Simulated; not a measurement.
# Vibrational modes of NbB₂

NbB₂ in the hexagonal space group P6/mmm; a = 3.096 Å and c = 3.288 Å. Drawn are two of the zone-centre modes. The arrows give direction and relative size of each atom's displacement. Modes computed with PBEsol by linear response (a plane-wave cutoff of 420 eV and 18 × 18 × 16 k-points), at the computed lattice constants.

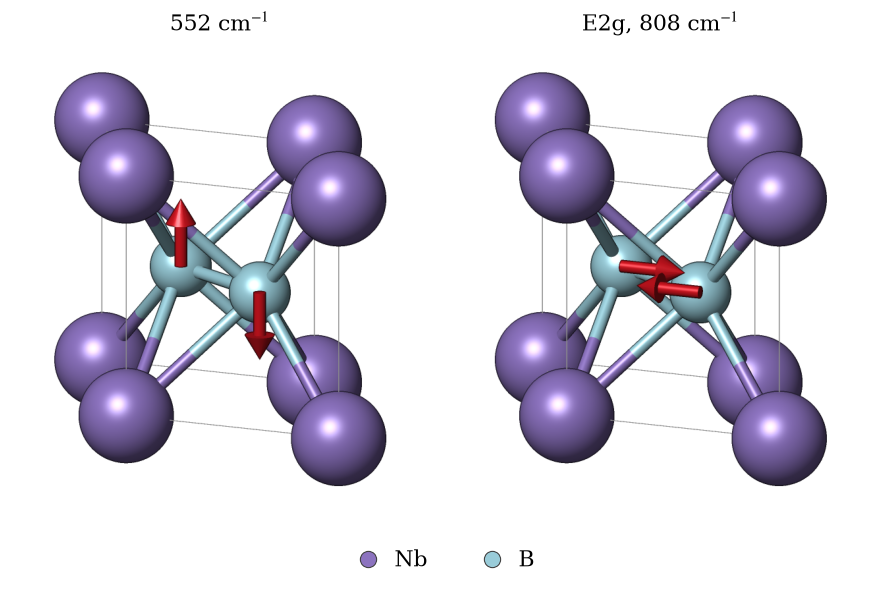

- The mode at 552 cm⁻¹: only B atoms move.
- The E2g mode at 808 cm⁻¹ is twofold, so the motion can also point elsewhere; in it only B atoms move.

Cost of the run (DFPT phonons, PBEsol, NbB2, 3 atoms, k-mesh 18×18×16, cutoff 420 eV): 27 s of wall time on 4 threads of Arm Neoverse V2, shared host.
